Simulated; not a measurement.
# LaBi2ClO4: relaxation and properties, part 2 of 3

Aim: for LaBi2ClO4, find the equilibrium cell and see whether it has a gap, which orbitals make up the states near it and how charge is shared.

DFT PBEsol, scalar-relativistic, plane waves, PAW.

**3. Full relaxation**

The input, input.yaml:

```yaml
crystal:
  lattice:
    - [3.988897, 0.0, 0.0]
    - [0.0, 3.988897, 0.0]
    - [0.0, 0.0, 9.333185]
  atoms:
    - { symbol: La, position: [0.0, 0.0, 0.0] }
    - { symbol: Bi, position: [0.5, 0.5, 0.278377] }
    - { symbol: Bi, position: [0.5, 0.5, 0.721623] }
    - { symbol: Cl, position: [0.0, 0.0, 0.5] }
    - { symbol: O, position: [0.0, 0.5, 0.161656] }
    - { symbol: O, position: [0.0, 0.5, 0.838344] }
    - { symbol: O, position: [0.5, 0.0, 0.161656] }
    - { symbol: O, position: [0.5, 0.0, 0.838344] }
basis:
  ecutwfc: 420
kpoints:
  mp_grid: { grid: [8, 8, 4] }
hamiltonian:
  xc: pbesol
scf:
  occupations: { method: gaussian, width: 0.02 }
output:
  forces: true
  stress: true
  eigenvalues: true
  write_density: true
  write_potential: true
  elf: true
  volumetric_format: npy
relax:
  adjacent_minimum: "off"
  f_tol: 0.005
  max_steps: 80
  cell: { stress_tol: 0.05 }
```

Started as:

```bash
$ dft run input.yaml --threads 2 --pin off --max-ram 5120MiB --backend cpu --events-out ev --progress --plain --runs-dir out
```

What it wrote:

```text
Warning: RAYON_NUM_THREADS=2 ignored (pool sized by the plan → 2); use --threads N
Engine: dft, x86_64-unknown-linux-gnu
[... 6 set-up lines as earlier in the session ...]
  exchange = pbesol_x
  correlation = pbesol_c
Crystal: 8 atoms, lattice volume = 148.503 Å³
Basis set: ecut = 420 eV, 2927 PW (Γ), exchange–correlation on 54×54×128 points (8 copies of the dense FFT grid, shifted against one another)
Bands: 44, of which v1, the nominal top of the filled ones, is band 36 counted from 1 (35 counted from 0)
Symmetry: 16 space group operations
Space group: P4/mmm (ITA 123), of the structure as read, at distance tolerance 5.3e-5 Å
k-points: 45 of 256
Non-local potential: La, projectors of the file, l = 0: 3, l = 1: 2, l = 2: 2, l = 3: 3
Non-local potential: Bi, projectors of the file, l = 0: 2, l = 1: 2, l = 2: 2, l = 3: 2
Non-local potential: Cl, projectors of the file, l = 0: 2, l = 1: 2, l = 2: 2
Non-local potential: O, projectors of the file, l = 0: 2, l = 1: 2, l = 2: 1
PAW form: soft (Blöchl's): semilocal exchange-correlation on the pseudo side does not see the compensation charge
PAW frozen core: La, regenerated for the run's functional, and the local potential with it (the file was generated under x = pbe(κ = 0.804, μ = 0.2195149727645171), c = pbe(β = 0.06672455060314922))
PAW frozen core: Bi, regenerated for the run's functional, and the local potential with it (the file was generated under x = pbe(κ = 0.804, μ = 0.2195149727645171), c = pbe(β = 0.06672455060314922))
PAW frozen core: Cl, regenerated for the run's functional, and the local potential with it (the file was generated under x = pbe(κ = 0.804, μ = 0.2195149727645171), c = pbe(β = 0.06672455060314922))
PAW frozen core: O, regenerated for the run's functional, and the local potential with it (the file was generated under x = pbe(κ = 0.804, μ = 0.2195149727645171), c = pbe(β = 0.06672455060314922))
PAW one-centre angular grid: La, 590 points (default); XC on 64 Gauss nodes
PAW one-centre angular grid: Bi, 590 points (default); XC on 64 Gauss nodes
PAW one-centre angular grid: Cl, 110 points (default); XC on 64 Gauss nodes
PAW one-centre angular grid: O, 110 points (default); XC on 64 Gauss nodes
Initial density: superposition of atomic densities (neutral atoms: chi_scale 0, normalization atom), corrected by the library's trained network
Initial wavefunctions: pseudopotential atomic-orbital guess
Functional: x = pbesol(κ = 0.804, μ = 0.12345679012345678), c = pbesol(β = 0.046)
SCF iter   1: F=—  HF=-33955.490028 eV  |F-HF|=—  |Δ(HF+E_count)|=         —  Δρ=1.31e-2  dr2=2.34e-1  ethr=1.77e-3  ⟨swp⟩=5.7  Hψ=8133  notcnv=0
preconditioner: auto → Resta (q_TF=auto, 2.418 Å⁻¹)  ε∞=3.7  [insulator: Δε(μ)=1.109 eV  Ē_g=15.572 eV  σ=0.020 eV  W_gap=1.00  n_scr=38 (ndim 8)  ℏωp=25.5 eV  f_vac=0.017  D(μ)=0.00/eV (n_scr^D=0)  ε∞_Penn≈3.7]
SCF iter   2: F=—  HF=-33955.445058 eV  |F-HF|=—  |Δ(HF+E_count)|=   4.50e-2  Δρ=5.10e-3  dr2=3.94e-2  ethr=3.25e-4  ⟨swp⟩=2.8  Hψ=3852  notcnv=0  defer=142
SCF iter   3: F=—  HF=-33955.437882 eV  |F-HF|=—  |Δ(HF+E_count)|=   7.18e-3  Δρ=1.06e-3  dr2=1.81e-3  ethr=5.47e-5  ⟨swp⟩=2.8  Hψ=2901  notcnv=0  defer=142
SCF iter   4: F=—  HF=-33955.437882 eV  |F-HF|=—  |Δ(HF+E_count)|=   6.39e-7  Δρ=3.58e-4  dr2=1.70e-4  ethr=2.52e-6  ⟨swp⟩=2.0  Hψ=3610  notcnv=0  defer=142
SCF iter   5: F=—  HF=-33955.437957 eV  |F-HF|=—  |Δ(HF+E_count)|=   7.49e-5  Δρ=5.60e-5  dr2=6.40e-6  ethr=2.36e-7  ⟨swp⟩=2.1  Hψ=2513  notcnv=0  defer=142
SCF iter   6: F=—  HF=-33955.438107 eV  |F-HF|=—  |Δ(HF+E_count)|=   1.49e-4  Δρ=1.80e-5  dr2=5.32e-7  ethr=8.89e-9  ⟨swp⟩=2.1  Hψ=3390  notcnv=0  defer=142
SCF iter   7: F=-33955.438107 eV  HF=-33955.438107 eV  |F-HF|=3.58e-8  |Δ(HF+E_count)|=   8.09e-7  Δρ=4.02e-6  dr2=3.11e-8  ethr=1.39e-10  ⟨swp⟩=15.9  Hψ=17163  notcnv=0
SCF 1 converged in 7 iterations: F = -33955.438107 eV  dr2 = 3.11e-8
relax step   1: F+E_penalty+E_count = -33955.43810738 eV  Δ(F+E_penalty+E_count) = +0.000e0 eV  max|allowed force component| = 3.403e-1 eV/Å  Δτ_max = 0.0000 Å  P = -4.171 GPa  Ω = 148.503 Å³  (7 SCF iters, dr2 threshold 1.00e-7 eV, accepted)
Crystal: 8 atoms, lattice volume = 137.498 Å³
Basis set: ecut = 420 eV, 2687 PW (Γ), exchange–correlation on 54×54×128 points (8 copies of the dense FFT grid, shifted against one another)
Initial density: handed on by an earlier stage of this run
Initial wavefunctions: those handed on with the density
iter 1 solved again at ethr=3.08e-4 eV; its pass at ethr=3.10e-3 eV (dr2=2.22e-1 eV) is discarded
SCF iter   1: F=—  HF=-33955.581007 eV  |F-HF|=—  |Δ(HF+E_count)|=         —  Δρ=8.11e-3  dr2=2.23e-1  ethr=3.08e-4  ⟨swp⟩=2.0  Hψ=10914  notcnv=0  defer=1
preconditioner: auto → Resta (q_TF=auto, 2.449 Å⁻¹)  ε∞=3.8  [insulator: Δε(μ)=1.241 eV  Ē_g=15.889 eV  σ=0.020 eV  W_gap=1.00  n_scr=38 (ndim 8)  ℏωp=26.5 eV  f_vac=0.006  D(μ)=0.00/eV (n_scr^D=0)  ε∞_Penn≈3.8]
SCF iter   2: F=—  HF=-33955.534166 eV  |F-HF|=—  |Δ(HF+E_count)|=   4.68e-2  Δρ=4.01e-3  dr2=2.71e-2  ethr=3.08e-4  ⟨swp⟩=4.4  Hψ=4037  notcnv=0  defer=33
SCF iter   3: F=—  HF=-33955.527860 eV  |F-HF|=—  |Δ(HF+E_count)|=   6.31e-3  Δρ=1.86e-3  dr2=7.17e-3  ethr=3.76e-5  ⟨swp⟩=3.6  Hψ=3649  notcnv=0  defer=139
SCF iter   4: F=—  HF=-33955.526397 eV  |F-HF|=—  |Δ(HF+E_count)|=   1.46e-3  Δρ=7.04e-4  dr2=7.78e-4  ethr=9.96e-6  ⟨swp⟩=2.9  Hψ=3344  notcnv=0  defer=139
SCF iter   5: F=—  HF=-33955.526510 eV  |F-HF|=—  |Δ(HF+E_count)|=   1.13e-4  Δρ=1.76e-4  dr2=5.95e-5  ethr=1.08e-6  ⟨swp⟩=2.1  Hψ=3127  notcnv=0  defer=141
SCF iter   6: F=—  HF=-33955.526529 eV  |F-HF|=—  |Δ(HF+E_count)|=   1.95e-5  Δρ=5.62e-5  dr2=4.29e-6  ethr=8.26e-8  ⟨swp⟩=2.0  Hψ=3417  notcnv=0  defer=141
SCF iter   7: F=-33955.526534 eV  HF=-33955.526534 eV  |F-HF|=2.26e-7  |Δ(HF+E_count)|=   5.00e-6  Δρ=1.08e-5  dr2=2.18e-7  ethr=1.11e-9  ⟨swp⟩=17.2  Hψ=20831  notcnv=0
SCF 2 converged in 7 iterations: F = -33955.526534 eV  dr2 = 2.18e-7
relax step   2: F+E_penalty+E_count = -33955.52653437 eV  Δ(F+E_penalty+E_count) = -8.843e-2 eV  max|allowed force component| = 2.575e-1 eV/Å  Δτ_max = 0.0443 Å  P = +3.010 GPa  Ω = 137.498 Å³  energy of the carried Pulay correction = +2.605e-2 eV  (7 SCF iters, dr2 threshold 8.00e-7 eV, accepted)
Crystal: 8 atoms, lattice volume = 139.609 Å³
Basis set: ecut = 420 eV, 2743 PW (Γ), exchange–correlation on 54×54×128 points (8 copies of the dense FFT grid, shifted against one another)
iter 1 solved again at ethr=3.89e-5 eV; its pass at ethr=3.10e-3 eV (dr2=2.80e-2 eV) is discarded
SCF iter   1: F=—  HF=-33955.566760 eV  |F-HF|=—  |Δ(HF+E_count)|=         —  Δρ=4.57e-3  dr2=2.82e-2  ethr=3.89e-5  ⟨swp⟩=3.0  Hψ=10675  notcnv=0  defer=1
preconditioner: auto → Resta (q_TF=auto, 2.443 Å⁻¹)  ε∞=3.7  [insulator: Δε(μ)=1.179 eV  Ē_g=15.895 eV  σ=0.020 eV  W_gap=1.00  n_scr=38 (ndim 8)  ℏωp=26.3 eV  f_vac=0.016  D(μ)=0.00/eV (n_scr^D=0)  ε∞_Penn≈3.7]
SCF iter   2: F=—  HF=-33955.561789 eV  |F-HF|=—  |Δ(HF+E_count)|=   4.97e-3  Δρ=2.13e-3  dr2=4.78e-3  ethr=3.89e-5  ⟨swp⟩=5.4  Hψ=4080  notcnv=0  defer=11
SCF iter   3: F=—  HF=-33955.561220 eV  |F-HF|=—  |Δ(HF+E_count)|=   5.69e-4  Δρ=1.08e-3  dr2=1.30e-3  ethr=6.64e-6  ⟨swp⟩=3.4  Hψ=3218  notcnv=0  defer=20
SCF iter   4: F=—  HF=-33955.561082 eV  |F-HF|=—  |Δ(HF+E_count)|=   1.37e-4  Δρ=3.85e-4  dr2=2.31e-4  ethr=1.80e-6  ⟨swp⟩=2.2  Hψ=3431  notcnv=0  defer=29
SCF iter   5: F=—  HF=-33955.561162 eV  |F-HF|=—  |Δ(HF+E_count)|=   7.94e-5  Δρ=8.61e-5  dr2=1.30e-5  ethr=3.21e-7  ⟨swp⟩=2.0  Hψ=3148  notcnv=0  defer=29
SCF iter   6: F=—  HF=-33955.561172 eV  |F-HF|=—  |Δ(HF+E_count)|=   1.02e-5  Δρ=2.53e-5  dr2=1.05e-6  ethr=1.80e-8  ⟨swp⟩=2.0  Hψ=2951  notcnv=0  defer=29
SCF iter   7: F=-33955.561173 eV  HF=-33955.561173 eV  |F-HF|=4.78e-8  |Δ(HF+E_count)|=   1.28e-6  Δρ=5.52e-6  dr2=5.51e-8  ethr=1.11e-9  ⟨swp⟩=13.9  Hψ=17672  notcnv=0
SCF 3 converged in 7 iterations: F = -33955.561173 eV  dr2 = 5.51e-8
  Residual-converged pass: ⟨swp⟩=1.0  Hψ=2161  notcnv=0  max |occ|·‖R‖ = 7.0e-9 eV (tolerance 1.0e-8 eV)  dr2=5.51e-8  dr2_onsite=2.83e-9  max |Δocc| = 0.0e0
relax step   3: F+E_penalty+E_count = -33955.56117333 eV  Δ(F+E_penalty+E_count) = -3.464e-2 eV  max|allowed force component| = 8.045e-2 eV/Å  Δτ_max = 0.0404 Å  P = -0.194 GPa  Ω = 139.609 Å³  energy of the carried Pulay correction = +2.090e-2 eV  (7 SCF iters, dr2 threshold 8.00e-7 eV, accepted)
[... 12 lines left out ...]
relax step   4: F+E_penalty+E_count = -33955.56024371 eV  Δ(F+E_penalty+E_count) = +9.296e-4 eV  max|allowed force component| = 9.461e-2 eV/Å  Δτ_max = 0.0224 Å  P = -0.100 GPa  Ω = 140.193 Å³  energy of the carried Pulay correction = +1.949e-2 eV  (6 SCF iters, dr2 threshold 6.75e-7 eV, accepted)
[... 9 lines left out ...]
relax step   5: F+E_penalty+E_count = -33955.56275260 eV  Δ(F+E_penalty+E_count) = -2.509e-3 eV  max|allowed force component| = 2.968e-2 eV/Å  Δτ_max = 0.0107 Å  P = -0.025 GPa  Ω = 139.760 Å³  energy of the carried Pulay correction = +2.053e-2 eV  (5 SCF iters, dr2 threshold 5.59e-7 eV, accepted)
[... 9 lines left out ...]
relax step   6: F+E_penalty+E_count = -33955.56267526 eV  Δ(F+E_penalty+E_count) = +7.734e-5 eV  max|allowed force component| = 1.022e-3 eV/Å  Δτ_max = 0.0020 Å  P = -0.004 GPa  Ω = 139.828 Å³  energy of the carried Pulay correction = +2.037e-2 eV  (5 SCF iters, dr2 threshold 5.51e-8 eV, accepted)
[... 10 lines left out ...]
relax step   7: F+E_penalty+E_count = -33955.54791361 eV  Δ(F+E_penalty+E_count) = +1.476e-2 eV  max|allowed force component| = 6.157e-4 eV/Å  Δτ_max = 0.0000 Å  P = -0.185 GPa  Ω = 139.828 Å³  stress off target by 2.24e-1 GPa  SCF on the basis re-selected at this cell (its energy is not comparable with the rows above)  (6 SCF iters)
[... 11 lines left out ...]
relax step   8: F+E_penalty+E_count = -33955.54928522 eV  Δ(F+E_penalty+E_count) = -1.372e-3 eV  max|allowed force component| = 1.719e-3 eV/Å  Δτ_max = 0.0053 Å  P = +0.010 GPa  Ω = 139.378 Å³  energy of the carried Pulay correction = +1.089e-3 eV  (6 SCF iters, dr2 threshold 1.25e-7 eV, accepted)
iter 1 solved again at ethr=2.28e-8 eV; its pass at ethr=3.10e-3 eV (dr2=1.64e-5 eV) is discarded
SCF iter   1: F=—  HF=-33955.548046 eV  |F-HF|=—  |Δ(HF+E_count)|=         —  Δρ=2.54e-5  dr2=1.49e-7  ethr=2.28e-8  ⟨swp⟩=4.0  Hψ=15896  notcnv=0
preconditioner: auto → Resta (q_TF=auto, 2.444 Å⁻¹)  ε∞=3.7  [insulator: Δε(μ)=1.162 eV  Ē_g=15.875 eV  σ=0.020 eV  W_gap=1.00  n_scr=38 (ndim 8)  ℏωp=26.3 eV  f_vac=0.012  D(μ)=0.00/eV (n_scr^D=0)  ε∞_Penn≈3.7]
SCF iter   2: F=—  HF=-33955.548134 eV  |F-HF|=—  |Δ(HF+E_count)|=   8.89e-5  Δρ=1.24e-5  dr2=5.57e-8  ethr=2.07e-10  ⟨swp⟩=2.0  Hψ=3368  notcnv=0
SCF iter   3: F=—  HF=-33955.548135 eV  |F-HF|=—  |Δ(HF+E_count)|=   3.85e-8  Δρ=5.95e-6  dr2=8.64e-9  ethr=7.74e-11  ⟨swp⟩=2.0  Hψ=2652  notcnv=0
SCF iter   4: F=—  HF=-33955.548135 eV  |F-HF|=—  |Δ(HF+E_count)|=   1.27e-8  Δρ=4.29e-7  dr2=2.53e-10  ethr=1.20e-11  ⟨swp⟩=2.0  Hψ=3145  notcnv=0
SCF iter   5: F=-33955.548135 eV  HF=-33955.548135 eV  |F-HF|=5.09e-11  |Δ(HF+E_count)|=  2.33e-10  Δρ=1.62e-7  dr2=5.99e-11  ethr=1.00e-12  ⟨swp⟩=6.6  Hψ=10436  notcnv=0
SCF 9 converged in 5 iterations: F = -33955.548135 eV  dr2 = 5.99e-11
relax step   9: F+E_penalty+E_count = -33955.54813453 eV  Δ(F+E_penalty+E_count) = +1.151e-3 eV  max|allowed force component| = 1.840e-3 eV/Å  Δτ_max = 0.0000 Å  P = +0.002 GPa  Ω = 139.378 Å³  stress off target by 4.84e-3 GPa  SCF on the basis re-selected at this cell (its energy is not comparable with the rows above)  (5 SCF iters)
basis re-selected at this cell: Δ(F+E_penalty+E_count) = +1.151e-3 eV, ΔP = -0.008 GPa vs the last step (what re-selecting the basis moved, of the pressure what is left beyond the Pulay correction that the steps carried, after the strain that the cell walked since its last selection, with what the two solves' SCF thresholds leave and, on support functions, any second-order correction that the steps lacked; it is no measure of the basis error at this ecutwfc). This SCF's stress stands 4.84e-3 GPa from its target on what of the cell is left free (relax.cell.stress_tol is 5.00e-2 GPa) and its largest allowed force component is 1.84e-3 eV/Å (relax.f_tol is 5.00e-3 eV/Å): within both
SCF converged after 5 iterations
Free energy (F): -33955.548135 eV
Harris-Foulkes:  -33955.548135 eV  (|F-HF|=5.09e-11)
Internal energy: -33955.548135 eV  (E = F + TS)
E sigma→0 (E₀):  -33955.548135 eV
Fermi energy:    9.157906 eV
--- Per-component energies (eV) ---
  E_band       = -203.686832
  E_kinetic    = 1656.521273
  E_local      = -5214.247051  (includes V_loc(G=0)·N_el)
  E_nonlocal   = 1453.768772
  E_hartree    = 1808.820871
  E_xc         = -838.325903
  E_vxc        = -933.347058  (∫ρ·V_xc dr)
  E_paw        = -27601.388961  (= ΣΔE_a)
  E_vpaw       = -784.033278  (= ΣTr[D̂ρ^β])
  E_aug_tail   = 0.008865  (compensation charges beyond the density's cutoff)
  E_ewald      = -5221.274598
  E_core_change = 0.568598  (= ΣΔE_core)
  E_smearing   = -0.000000  (= −TS)
  E_closure    = 0.000000  (closes the sum)
  Σ components = -33955.548135   (vs F -33955.548135, Δ=0.00e0)
--- Forces (eV/Å), atoms counted from 1 ---
  atom   1  La    -0.00000000    -0.00000000     0.00000000
  atom   2  Bi     0.00000000     0.00000000     0.00183951
  atom   3  Bi     0.00000000     0.00000000    -0.00183951
  atom   4  Cl     0.00000000     0.00000000     0.00000000
  atom   5  O      0.00000000     0.00000000    -0.00081068
  atom   6  O      0.00000000     0.00000000     0.00081068
  atom   7  O      0.00000000     0.00000000    -0.00081068
  atom   8  O      0.00000000     0.00000000     0.00081068
  max |Σ_I F_I| component: 3.94e-31 eV/Å
--- Stress (GPa, compression-positive) ---
        0.001112       0.000000       0.000000
        0.000000       0.001112       0.000000
        0.000000       0.000000       0.004838
  P = ⅓ Tr σ = 0.0024 GPa (0.024 kbar)
--- Band table (eV; the first three rows and the last of 45) ---
  k-point 0: bands = ["-20.7605", "-13.2537", "-13.2507", "-13.1293", "-13.1038", "-13.1023", "-13.1023", "-13.0945", "-13.0945", "-12.9918", "-12.9912", "-9.4680", "-8.8294", "-6.9766", "-6.7792", "-5.0480", "-4.5186", "-4.5186", "-3.5983", "0.5914", "0.9042", "4.4855", "4.4855", "4.9741", "4.9741", "6.1831", "6.5208", "7.0088", "7.1667", "7.1667", "7.5326", "7.5326", "7.5718", "8.1792", "8.1792", "8.2212", "9.7388", "12.4694", "14.1430", "14.1430", "14.1584", "14.2677", "14.3885", "14.3885"]
  k-point 1: bands = ["-20.7605", "-13.2533", "-13.2510", "-13.1292", "-13.1039", "-13.1019", "-13.1019", "-13.0948", "-13.0948", "-12.9918", "-12.9912", "-9.4741", "-8.8200", "-6.9766", "-6.7792", "-5.0667", "-4.5186", "-4.5186", "-3.5770", "0.5679", "0.9178", "4.4507", "4.4507", "5.0254", "5.0254", "6.1856", "6.5815", "6.9971", "7.1423", "7.1423", "7.5401", "7.5401", "7.5667", "8.1006", "8.1717", "8.1717", "9.9151", "12.2101", "14.1071", "14.1071", "14.1583", "14.3500", "14.4806", "14.4806"]
  k-point 2: bands = ["-20.7605", "-13.2529", "-13.2516", "-13.1291", "-13.1040", "-13.1016", "-13.1016", "-13.0952", "-13.0952", "-12.9918", "-12.9912", "-9.4799", "-8.8108", "-6.9766", "-6.7792", "-5.0849", "-4.5186", "-4.5186", "-3.5562", "0.5460", "0.9297", "4.4210", "4.4210", "5.0721", "5.0721", "6.1880", "6.6481", "6.9867", "7.1180", "7.1180", "7.5468", "7.5468", "7.5610", "7.9821", "8.1644", "8.1644", "10.1074", "11.9450", "14.0854", "14.0854", "14.1583", "14.4227", "14.5111", "14.5118"]
  k-point 44: bands = ["-20.6141", "-13.2049", "-13.2049", "-13.2037", "-13.2037", "-13.0868", "-13.0610", "-13.0264", "-13.0224", "-13.0172", "-13.0168", "-8.4476", "-8.4476", "-7.6395", "-7.6395", "-4.7434", "-4.6639", "-3.7104", "-3.7104", "-1.6173", "-1.5647", "5.1772", "5.1772", "5.3706", "5.7462", "6.1721", "6.3340", "6.3340", "6.9387", "6.9387", "7.1113", "7.1420", "7.9120", "7.9950", "8.1740", "8.3809", "12.8351", "12.8351", "13.2212", "13.5525", "13.7992", "13.7992", "14.1557", "14.1557"]
--- Relaxed structure (7 steps of the walk, 7 accepted, 2 SCFs on fresh bases) ---
  F+E_penalty+E_count = -33955.54813453 eV   max|allowed force component| = 1.840e-3 eV/Å   (the final SCF, on the basis selected at the relaxed cell)
  cell:  # Å, volume = 139.3779 Å³
    - [3.934099284113521, 9.248294638738165e-34, 0.0]
    - [1.0699007523246113e-33, 3.934099284113521, 0.0]
    - [0.0, 0.0, 9.005407463165888]
  atoms:
    - { symbol: La, position: [-6.794409018974082e-35, -4.3378600259931686e-36, 5.22748641132129e-20] }
    - { symbol: Bi, position: [0.5, 0.5, 0.2865440212298352] }
    - { symbol: Bi, position: [0.5, 0.5, 0.713455978770165] }
    - { symbol: Cl, position: [5.728804273458369e-35, 6.223886124251068e-36, 0.5] }
    - { symbol: O, position: [7.652550893681424e-35, 0.5, 0.16690452544121503] }
    - { symbol: O, position: [8.821887074601325e-35, 0.5, 0.833095474558785] }
    - { symbol: O, position: [0.5, 1.2259169638676352e-35, 0.16690452544121503] }
    - { symbol: O, position: [0.5, 3.6400303696377464e-35, 0.833095474558785] }
```

Run time: 80 s. Hardware: 2 threads of Intel Xeon Platinum 8375C at 2.90GHz (Ice Lake), shared host; peak memory 0.65 GiB.

Step by step:

| step | energy from step 1 (eV/cell) | largest force component (eV/Å) | pressure (GPa) | volume (Å³) |
| --- | --- | --- | --- | --- |
| 1 | 0.0000 | 0.3403 | -4.17 | 148.50 |
| 2 | -0.0884 | 0.2575 | 3.01 | 137.50 |
| 3 | -0.1231 | 0.0805 | -0.19 | 139.61 |
| 4 | -0.1221 | 0.0946 | -0.10 | 140.19 |
| 5 | -0.1246 | 0.0297 | -0.02 | 139.76 |
| 6 | -0.1246 | 0.0010 | 0.00 | 139.83 |
| 7 | -0.1098 | 0.0006 | -0.18 | 139.83 |
| 8 | -0.1112 | 0.0017 | 0.01 | 139.38 |
| 9 | -0.1100 | 0.0018 | 0.00 | 139.38 |

Step 1 is the start. Steps 7, 9 each repeat the geometry before them on a plane-wave basis chosen anew, so the energy can jump there without any move.

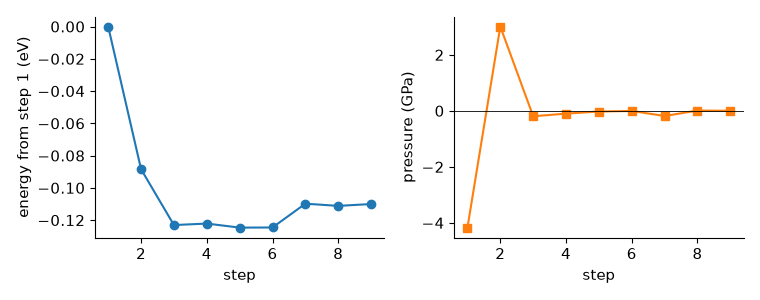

Energy and pressure along the relaxation.

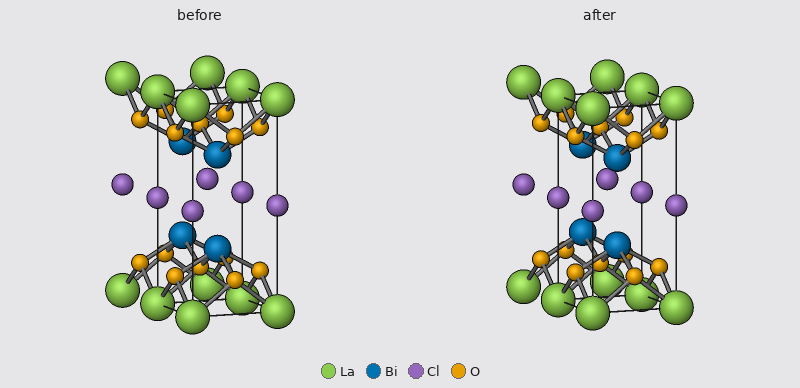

Before and after, at one scale.

|  | before | after | change |
| --- | --- | --- | --- |
| a (Å) | 3.989 | 3.934 | -1.4 % |
| b (Å) | 3.989 | 3.934 | -1.4 % |
| c (Å) | 9.333 | 9.005 | -3.5 % |
| volume (Å³/atom) | 18.56 | 17.42 | -6.1 % |
| shortest distance (Å) | 2.273 | 2.243 | -1.3 % |
| space group (0.01 Å) | P4/mmm | P4/mmm | same |

Forces and stress were held to the start's 16 operations: a distortion of lower symmetry was not tested.

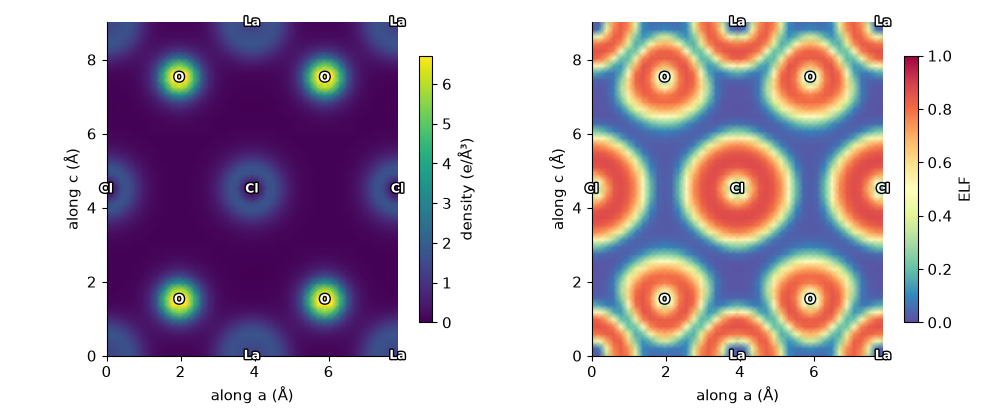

Density (left) and ELF (right) in a lattice plane of the grid's cell (edges 3.93 and 9.01 Å, at 0.000 of the third edge), which holds La and Cl and O. Only atoms in the plane are labelled; the density scale stops at 6.71 e/Å³. Both are smooth fields of the valence electrons: close to the nuclei they are not physical.

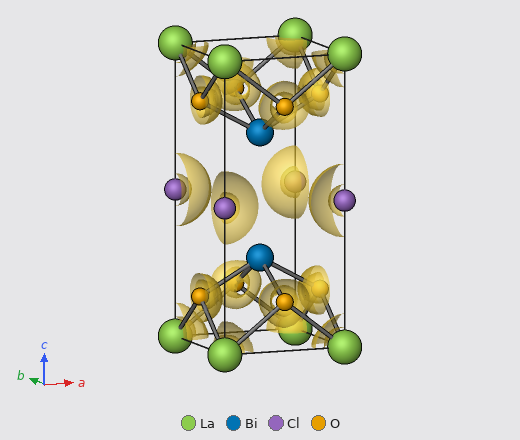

Surface of ELF = 0.79, drawn in one cell.

Outside the cores ELF peaks at 0.87 in the shell around Cl, 0.8 Å from Cl; 0.85 in the shell around O, 0.6 Å from O; 0.54 beside Bi, off the lines to its neighbours, 1.3 Å from Bi.

[end of part 2 of 3]
